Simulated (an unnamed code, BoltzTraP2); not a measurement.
**Carriers in AlP**

Aim: where do the bands of AlP have their extrema, how heavy are electrons and holes, and what Seebeck coefficient follows?

Method: DFT LDA, scalar-relativistic, plane waves, PAW, in the unnamed code.

The database entry behind the starting cell differs from later determinations by our own check (0.1 to 0.3 % short, probably kX units), so it need not match the best structure at ambient conditions.

### 1. The starting structure

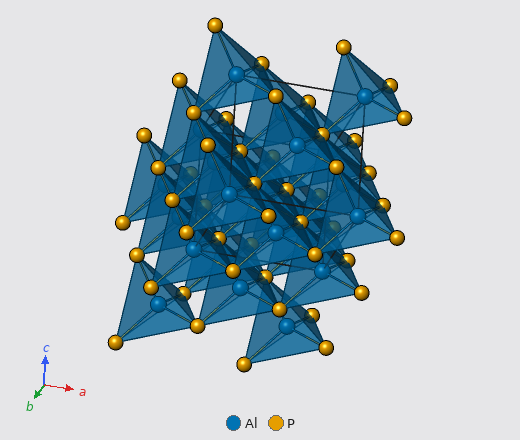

The cell as given, from a free direction (aluminium blue, phosphorus orange). 1×2×1 cells are drawn. This picture shows the conventional cell, with its axes. Some periodic images of atoms are drawn too.

### 2. A first look on a coarse mesh

A coarse mesh with broad smearing shows cheaply whether there is a gap and how far the cell is from rest. The later settings follow from it.

The input, input.yaml:

```yaml
crystal:
  lattice:
    - [0.0, 2.7255, 2.7255]
    - [2.7255, 0.0, 2.7255]
    - [2.7255, 2.7255, 0.0]
  atoms:
    - { symbol: Al, position: [0.0, 0.0, 0.0] }
    - { symbol: P, position: [0.75, 0.75, 0.75] }
kpoints:
  mp_grid: { grid: [6, 6, 6] }
hamiltonian:
  xc: lda
scf:
  occupations: { method: gaussian, width: 0.05 }
output:
  forces: true
  stress: true
  eigenvalues: true
```

On the command line:

```
$ dft run input.yaml --threads 2 --pin off --max-ram 5120MiB --backend cpu --events-out ev --progress --plain --runs-dir out
```

Numbers of over 12 decimals in the logs are rounded to 6 here.

Output:

```text
Engine: dft, aarch64-unknown-linux-gnu
Pseudopotentials: kind: paw
Pseudopotential: Al, paw, valence charge 3, recommended cutoff 420 eV (normal), Al.paw
Pseudopotential: P, paw, valence charge 5, recommended cutoff 420 eV (normal), P.paw
Functional definition: SPW92
  exchange = slater_x
  correlation = pw_c
Crystal: 2 atoms, lattice volume = 40.492 Å³
Basis set: ecut = 420 eV, 749 PW (Γ)
Bands: 8, of which v1, the nominal top of the filled ones, is band 4 counted from 1 (3 counted from 0)
Symmetry: 24 space group operations
Space group: F-43m (ITA 216), of the structure as read, at distance tolerance 3.4e-5 Å
k-points: 16 of 216 (time reversal used)
Non-local potential: Al, projectors of the file, l = 0: 2, l = 1: 2, l = 2: 1
Non-local potential: P, projectors of the file, l = 0: 2, l = 1: 2, l = 2: 2
PAW form: soft (Blöchl's): semilocal exchange-correlation on the pseudo side does not see the compensation charge
PAW frozen core: Al, regenerated for the run's functional, and the local potential with it (the file was generated under x = pbe(κ = 0.804, μ = 0.219515), c = pbe(β = 0.066725))
PAW frozen core: P, regenerated for the run's functional, and the local potential with it (the file was generated under x = pbe(κ = 0.804, μ = 0.219515), c = pbe(β = 0.066725))
PAW one-centre angular grid: Al, 110 points (default); XC on 64 Gauss nodes
PAW one-centre angular grid: P, 110 points (default); XC on 64 Gauss nodes
Initial density: superposition of atomic densities (neutral atoms: chi_scale 0, normalization atom), corrected by the library's trained network
Initial wavefunctions: pseudopotential atomic-orbital guess
Functional: x = slater, c = lda
SCF iter   1: F=—  HF=-1240.033972 eV  |F-HF|=—  |Δ(HF+E_count)|=         —  Δρ=4.15e-3  dr2=6.72e-3  ethr=1.77e-3  ⟨swp⟩=6.4  Hψ=1234  notcnv=0
preconditioner: auto → none  [insulator: Δε(μ)=1.400 eV  Ē_g=9.888 eV  σ=0.050 eV  W_gap=1.00  n_scr=8 (ndim 8)  ℏωp=16.5 eV  f_vac=0.000  D(μ)=0.00/eV (n_scr^D=0)  ε∞_Penn≈3.8]
SCF iter   2: F=—  HF=-1240.032024 eV  |F-HF|=—  |Δ(HF+E_count)|=   1.95e-3  Δρ=1.89e-3  dr2=8.69e-4  ethr=8.39e-5  ⟨swp⟩=2.1  Hψ=310  notcnv=0
SCF iter   3: F=—  HF=-1240.031838 eV  |F-HF|=—  |Δ(HF+E_count)|=   1.86e-4  Δρ=4.43e-4  dr2=7.31e-5  ethr=1.09e-5  ⟨swp⟩=2.0  Hψ=169  notcnv=0
SCF iter   4: F=—  HF=-1240.031825 eV  |F-HF|=—  |Δ(HF+E_count)|=   1.35e-5  Δρ=3.33e-5  dr2=4.37e-7  ethr=9.14e-7  ⟨swp⟩=2.1  Hψ=179  notcnv=0
iter 5 did not close the SCF: its close was put off for the readings that it lacked (scf_convergence_deferred on its scf_iter line)
SCF iter   5: F=-1240.031824 eV  HF=-1240.031825 eV  |F-HF|=1.50e-8  |Δ(HF+E_count)|=   1.21e-7  Δρ=7.47e-6  dr2=2.50e-8  ethr=5.46e-9  ⟨swp⟩=2.1  Hψ=196  notcnv=0
SCF iter   6: F=-1240.031824 eV  HF=-1240.031824 eV  |F-HF|=8.28e-11  |Δ(HF+E_count)|=   8.07e-9  Δρ=5.89e-7  dr2=2.08e-10  ethr=3.12e-10  ⟨swp⟩=3.9  Hψ=751  notcnv=0
SCF 1 converged in 6 iterations: F = -1240.031824 eV  dr2 = 2.08e-10
  greatest PAW one-centre occupation: 0.777 electrons in one spin orbital (limit 2), on the P atom at site 1 (counted from 0), in its partial waves of l = 0
SCF converged after 6 iterations
Free energy (F): -1240.031824 eV
Harris-Foulkes:  -1240.031824 eV  (|F-HF|=8.28e-11)
Internal energy: -1240.031824 eV  (E = F + TS)
E sigma→0 (E₀):  -1240.031824 eV
Fermi energy:    5.634988 eV
--- Per-component energies (eV) ---
  E_band       = 3.568626
  E_kinetic    = 94.264230
  E_local      = -83.805424  (includes V_loc(G=0)·N_el)
  E_nonlocal   = 46.643608
  E_hartree    = 24.728010
  E_xc         = -100.799201
  E_vxc        = -90.523578  (∫ρ·V_xc dr)
  E_paw        = -983.562201  (= ΣΔE_a)
  E_vpaw       = -12.466294  (= ΣTr[D̂ρ^β])
  E_aug_tail   = -0.000001  (compensation charges beyond the density's cutoff)
  E_ewald      = -237.673915
  E_core_change = 0.173068  (= ΣΔE_core)
  E_smearing   = -0.000000  (= −TS)
  E_closure    = -0.000000  (closes the sum)
  Σ components = -1240.031824   (vs F -1240.031824, Δ=0.00e0)
--- Forces (eV/Å), atoms counted from 1 ---
  atom   1  Al    -0.00000000     0.00000000    -0.00000000
  atom   2  P      0.00000000    -0.00000000     0.00000000
  max |Σ_I F_I| component: 3.24e-17 eV/Å
--- Stress (GPa, compression-positive) ---
       -0.794583      -0.000000      -0.000000
        0.000000      -0.794583       0.000000
       -0.000000       0.000000      -0.794583
  P = ⅓ Tr σ = -0.7946 GPa (-7.946 kbar)
--- Band table (eV; the first three rows and the last of 16) ---
  k-point 0: bands = ["-6.6193", "4.9184", "4.9184", "4.9184", "8.0648", "9.3970", "9.3970", "9.3970"]
  k-point 1: bands = ["-6.3130", "3.0133", "4.6729", "4.6729", "8.4177", "9.8320", "9.8320", "10.4660"]
  k-point 2: bands = ["-5.5127", "0.5253", "4.2992", "4.2992", "7.8374", "9.8777", "9.8777", "12.6987"]
  k-point 15: bands = ["-4.1998", "-0.1799", "1.9607", "2.2044", "8.1180", "9.1162", "12.4594", "12.8122"]
```

Wall time 1.1 s (2 threads of Arm Neoverse V1, shared host); peak memory 0.25 GiB; 1.5 s of CPU time.

This step gave:

| Quantity | Value |
| --- | --- |
| free energy | -1240.0318 eV |
| pressure | -0.7946 GPa |
| energy per atom | -620.0159 eV |
| volume per atom | 20.25 Å³ |
| VBM k | 0, 0, 0 |
| CBM k | 0, -0.5, -0.5 |
| gap on the ground-state mesh | 1.433 eV |
| direct gap on the ground-state mesh | 3.146 eV |

The cell starts near rest (-0.8 GPa), and the mesh shows a gap of 1.43 eV.

### 3. Run at the given cell

The cell keeps its given size, so that the results do not carry the functional's error in volume. Symmetry or small forces leave the ions in place.

input.yaml, the sections that differ from step 2:

```yaml
kpoints:
  mp_grid: { grid: [8, 8, 8] }
scf:
  occupations: { method: gaussian, width: 0.02 }
output:
  forces: true
  stress: true
  eigenvalues: true
  populations: true
  write_density: true
  write_potential: true
  elf: true
  volumetric_format: npy
# crystal, hamiltonian: as in step 2
```

Output:

```text
[...]
Crystal: 2 atoms, lattice volume = 40.492 Å³
Basis set: ecut = 420 eV, 749 PW (Γ)
Bands: 8, of which v1, the nominal top of the filled ones, is band 4 counted from 1 (3 counted from 0)
Symmetry: 24 space group operations
[...]
k-points: 29 of 512 (time reversal used)
[...]
SCF iter   1: F=—  HF=-1240.042709 eV  |F-HF|=—  |Δ(HF+E_count)|=         —  Δρ=4.31e-3  dr2=7.57e-3  ethr=1.77e-3  ⟨swp⟩=6.5  Hψ=2261  notcnv=0
[...]
SCF iter   6: F=-1240.040365 eV  HF=-1240.040365 eV  |F-HF|=7.50e-11  |Δ(HF+E_count)|=   3.80e-9  Δρ=5.30e-7  dr2=1.85e-10  ethr=1.88e-10  ⟨swp⟩=6.9  Hψ=1681  notcnv=0
SCF 1 converged in 6 iterations: F = -1240.040365 eV  dr2 = 1.85e-10
[...]
SCF converged after 6 iterations
Free energy (F): -1240.040365 eV
[...]
Internal energy: -1240.040365 eV  (E = F + TS)
E sigma→0 (E₀):  -1240.040365 eV
Fermi energy:    5.632187 eV
[...]
--- Stress (GPa, compression-positive) ---
       -0.830753      -0.000000      -0.000000
        0.000000      -0.830753       0.000000
       -0.000000       0.000000      -0.830753
  P = ⅓ Tr σ = -0.8308 GPa (-8.308 kbar)
--- Band table (eV; the first three rows and the last of 29) ---
[...]
--- Löwdin populations: 2 sites ---
  site symbol       q [e]
     0     Al      2.6259
     1      P      5.3160
  spilling = 0.007269 (of n_electrons = 8.000000)
```

It took 0.97 s on 2 threads; peak memory 0.27 GiB.

Numbers from this step:

* free energy: -1240.0404 eV
* pressure: -0.8308 GPa
* energy per atom: -620.0202 eV
* gap on the ground-state mesh: 1.437 eV
* direct gap on the ground-state mesh: 3.148 eV

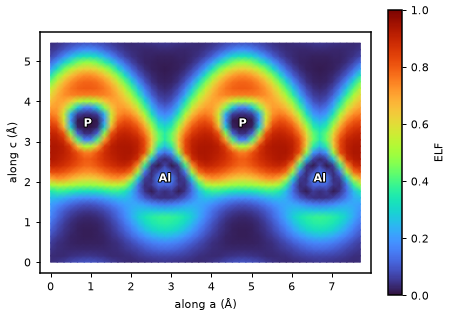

ELF in the ac plane of a cell with a along [110], b along [-110] and c along [001] of the cube at fractional y = 0.000, with atoms of Al and P within 0.2 Å of it. It is the smooth field of the valence electrons, not physical close to the nuclei. The map starts off the cell's origin, so that atoms lie inside it.

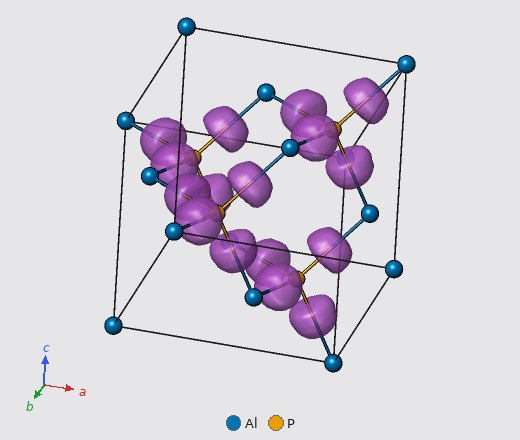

Surface of ELF = 0.85. Bonds to atoms that aren't drawn are left out.

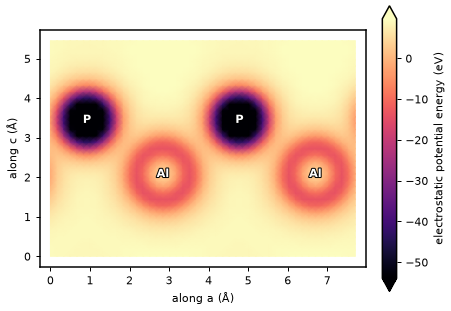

Electrostatic potential energy in the ac plane of a cell with a along [110], b along [-110] and c along [001] of the cube at fractional y = 0.000, with atoms of Al and P within 0.2 Å of it. With pseudopotentials it is smooth inside the atoms' cores, unlike the true potential. The map starts off the cell's origin, so that atoms lie inside it.

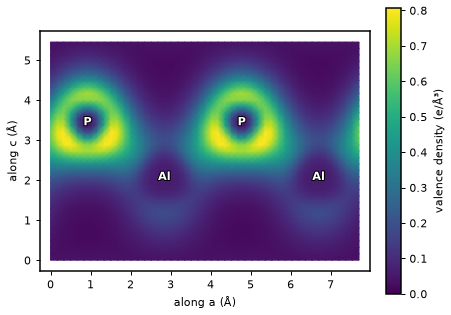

Valence density in the ac plane of a cell with a along [110], b along [-110] and c along [001] of the cube at fractional y = 0.000, with atoms of Al and P within 0.2 Å of it. It is the smooth field of the valence electrons, not physical close to the nuclei. The map starts off the cell's origin, so that atoms lie inside it.

### 4. Bands over the whole zone

A mesh of 20×20×20 points at fixed density shows where the extrema lie and feeds the interpolation.

input.yaml, the sections that differ from step 3:

```yaml
kpoints:
  mp_grid: { grid: [8, 8, 8] }
  band_path:
    path:
      - [[0.0, 0.0, 0.0], [-0.5, -0.5, 0.0], [-0.375, -0.375, 0.25]]
      - [[-0.375, 0.0, 0.375], [0.0, 0.0, 0.0], [0.0, 0.0, 0.5], [-0.5, -0.25, 0.25], [-0.5, -0.5, 0.0]]
    npoints: 8
scf:
  occupations: { method: gaussian, width: 0.01 }
  n_extra_bands: 8
output:
  eigenvalues: true
  boltztrap: { nscf_kmesh: [20, 20, 20] }
checkpoint:
  read: start.run
  write: ck
  compress: false
  write_wavefunctions: false
  write_every: 100000
# crystal, hamiltonian: as in step 3
```

Output:

```text
[...]
Crystal: 2 atoms, lattice volume = 40.492 Å³
Basis set: ecut = 420 eV, 749 PW (Γ)
Bands: 12, of which v1, the nominal top of the filled ones, is band 4 counted from 1 (3 counted from 0)
Symmetry: 24 space group operations
[...]
k-points: 29 of 512 (time reversal used)
[...]
Stability of the state it starts from, as read at its close in the unpolarized treatment: not read negative (Ritz values of 1 − χ₀K, real part plus size of imaginary part, from 0.91 to 1.5, by its mixing steps under the symmetry group of the SCF that read it)
[...]
iter 1 solved again at ethr=3.02e-7 eV; its pass at ethr=3.10e-3 eV (dr2=2.41e-5 eV) is discarded
SCF iter   1: F=—  HF=-1240.040365 eV  |F-HF|=—  |Δ(HF+E_count)|=         —  Δρ=7.31e-7  dr2=2.95e-10  ethr=3.02e-7  ⟨swp⟩=3.4  Hψ=4024  notcnv=0
eigensolver tolerance schedule: the retry pair's looser diagonalisation over-reported the residual by 81882.86 of it (diagonalisation noise at an unbounded share of the residual, at the tolerance the schedule requests for it); recorded, not acted on — ethr = c·dr2/N_el stays at c = 1.0e-1
[...]
SCF iter   2: F=-1240.040365 eV  HF=-1240.040365 eV  |F-HF|=2.73e-12  |Δ(HF+E_count)|=   1.40e-8  Δρ=3.08e-7  dr2=1.95e-11  ethr=3.69e-12  ⟨swp⟩=5.7  Hψ=1349  notcnv=0
SCF 1 converged in 2 iterations: F = -1240.040365 eV  dr2 = 1.95e-11
[...]
NSCF: frozen V_eff on 50 k-points
[...]
SCF converged after 2 iterations
Free energy (F): -1240.040365 eV
[...]
Internal energy: -1240.040365 eV  (E = F + TS)
E sigma→0 (E₀):  -1240.040365 eV
Fermi energy:    5.632182 eV
[...]
--- Band table (eV; the first three rows and the last of 29) ---
  k-point 0: bands = [-6.6233, 4.9135, 4.9135, 4.9135, 8.0616, 9.3956, 9.3956, 9.3956, ... 4 higher]
  k-point 1: bands = [-6.4492, 3.6645, 4.7633, 4.7633, 8.4977, 9.6795, 9.6795, 9.9022, ... 4 higher]
  k-point 2: bands = [-5.9585, 1.6955, 4.4666, 4.4666, 8.1132, 9.9826, 9.9826, 11.7205, ... 4 higher]
  k-point 28: bands = [-4.1923, -0.0563, 1.6863, 2.0492, 9.1313, 10.7762, 10.9241, 11.1825, ... 4 higher]
```

The job ended after 5 s (2 threads; peak memory 0.29 GiB).

Electronic bands along the path, in eV, zero at the Fermi level of the run; v1 is the highest filled band, c1 the lowest empty one:

```csv
point,v3,v2,v1,c1,c2,c3,c4
Γ,-0.72,-0.72,-0.72,2.43,3.76,3.76,3.76
X,-6.09,-2.84,-2.84,0.72,1.61,10.20,10.20
U,-5.80,-4.20,-2.47,1.58,4.29,7.66,7.91
jump to K,-5.80,-4.20,-2.47,1.58,4.29,7.66,7.91
Γ,-0.72,-0.72,-0.72,2.43,3.76,3.76,3.76
L,-6.32,-1.49,-1.49,1.96,4.01,4.01,7.37
W,-5.69,-3.95,-3.58,3.50,5.14,5.29,5.55
X,-6.09,-2.84,-2.84,0.72,1.61,10.20,10.20
```

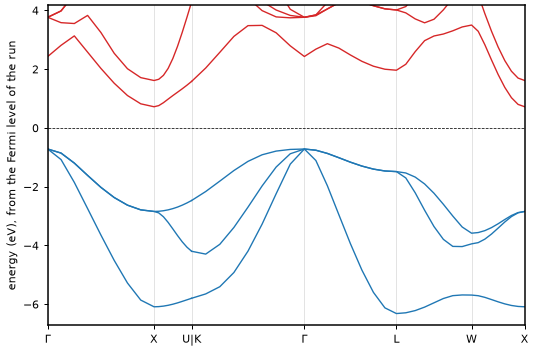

Electronic bands along the path; lines of filled and empty bands in two colours.

On this path the gap is indirect, 1.44 eV, with the valence top at Γ and the conduction bottom at X. The least direct gap is 3.15 eV.

### 5. Effective masses

Central differences along 13 directions give the curvature at each extremum. Two step lengths are used, which the caption names.

input.yaml, the sections that differ from step 4:

```yaml
kpoints:
  mp_grid: { grid: [8, 8, 8] }
output:
  eigenvalues: true
  eigenstates:
    kpoints:
      - [0.0, -0.5, -0.5]
      - [0.0, -0.496529786, -0.496529786]
      - [0.003470214, -0.5, -0.496529786]
      - [0.003470214, -0.496529786, -0.5]
      - [0.002453812, -0.497546188, -0.495092376]
      - [-0.002453812, -0.497546188, -0.5]
      - [0.002453812, -0.495092376, -0.497546188]
      - [-0.002453812, -0.5, -0.497546188]
      [... 98 more points cut here ...]
# crystal, hamiltonian, scf, checkpoint: as in step 4
```

Output:

```text
[...]
Crystal: 2 atoms, lattice volume = 40.492 Å³
Basis set: ecut = 420 eV, 749 PW (Γ)
Bands: 12, of which v1, the nominal top of the filled ones, is band 4 counted from 1 (3 counted from 0)
Symmetry: 24 space group operations
[...]
k-points: 29 of 512 (time reversal used)
[...]
SCF iter   2: F=-1240.040365 eV  HF=-1240.040365 eV  |F-HF|=2.73e-12  |Δ(HF+E_count)|=   1.40e-8  Δρ=3.08e-7  dr2=1.95e-11  ethr=3.69e-12  ⟨swp⟩=5.7  Hψ=1349  notcnv=0
SCF 1 converged in 2 iterations: F = -1240.040365 eV  dr2 = 1.95e-11
[...]
SCF converged after 2 iterations
Free energy (F): -1240.040365 eV
[...]
Internal energy: -1240.040365 eV  (E = F + TS)
E sigma→0 (E₀):  -1240.040365 eV
Fermi energy:    5.632182 eV
[...]
--- Band table (eV; the first three rows and the last of 29) ---
  k-point 0: bands = [-6.6233, 4.9135, 4.9135, 4.9135, 8.0616, 9.3956, 9.3956, 9.3956, ... 4 higher]
  k-point 1: bands = [-6.4492, 3.6645, 4.7633, 4.7633, 8.4977, 9.6795, 9.6795, 9.9022, ... 4 higher]
  k-point 2: bands = [-5.9585, 1.6955, 4.4666, 4.4666, 8.1132, 9.9826, 9.9826, 11.7205, ... 4 higher]
  k-point 28: bands = [-4.1923, -0.0563, 1.6863, 2.0492, 9.1313, 10.7762, 10.9241, 11.1825, ... 4 higher]
```

The job ended after 2.5 s (2 threads; peak memory 0.26 GiB).

This step gave:

```yaml
gap: 1.438 eV
least_direct_gap_at_the_extrema: 3.148 eV
```

Principal masses from central differences at 0.008 and 0.03 1/Å; none where several bands meet, where no mass tensor could be fitted or where the gap at the point is too small for a parabola. Band extrema:

```csv
band,point,k1,k2,k3,valleys in the zone,degeneracy,E - E_VBM (eV),direct gap there (eV),m1 (m_e),m2 (m_e),m3 (m_e),DOS mass of one valley (m_e),conductivity mass (m_e),non-parabolicity (1/eV)
conduction,X,0,-0.5,-0.5,3,1,1.438,3.562,0.243,0.243,0.78,0.358,0.315,-
valence,Γ,0,0,0,1,3,0,3.148,-,-,-,-,-,-
```

Cartesian directions of the cell. Directional masses, by row:

| band | point | branch from the edge | offset from the edge (eV) | m along 100 (m_e) | m along 010 (m_e) | m along 001 (m_e) | m along 110 (m_e) | m along 101 (m_e) | m along 011 (m_e) | m along 111 (m_e) |
| --- | --- | --- | --- | --- | --- | --- | --- | --- | --- | --- |
| conduction | X | 1 | 0 | 0.781 | 0.243 | 0.243 | 0.37 | 0.37 | 0.243 | 0.315 |
| valence | Γ | 1 | 0 | 0.506 | 0.506 | 0.506 | 6.05 | 6.05 | 6.05 | 1.38 |
| valence | Γ | 2 | 0 | 0.506 | 0.506 | 0.506 | 0.518 | 0.518 | 0.518 | 1.38 |
| valence | Γ | 3 | 0 | 0.186 | 0.186 | 0.186 | 0.141 | 0.141 | 0.141 | 0.131 |

The band alignment (eV, zero at the valence-band maximum):

|  | energy (eV) |
| --- | --- |
| conduction X | 1.44 |
| valence Γ | 0.00 |
| valence Γ | 0.00 |
| valence Γ | 0.00 |

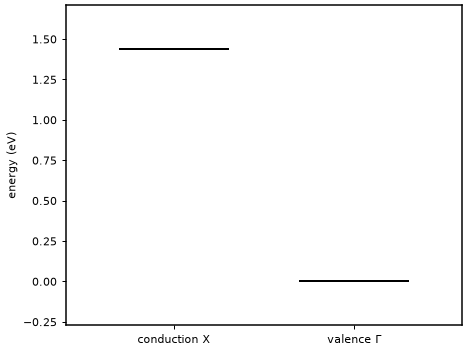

Band alignment.

The refined gap is 1.438 eV, within a few meV of the value on the ground-state mesh. The valence top is threefold here, which spin–orbit coupling would split.

(Part 1 of 3 ends here.)

[Launcher and loader lines and one remark on files are left out of these logs.]

[Logs are printed without paths, hosts, clocks, repeated set-up lines and the standing remarks that a program may print on its own settings, such as how far it seeks lower states.]

[Hosts, paths, dates, database ids (printed as entryN), source tags and the programs' standing remarks are cut or masked in the printed files.]
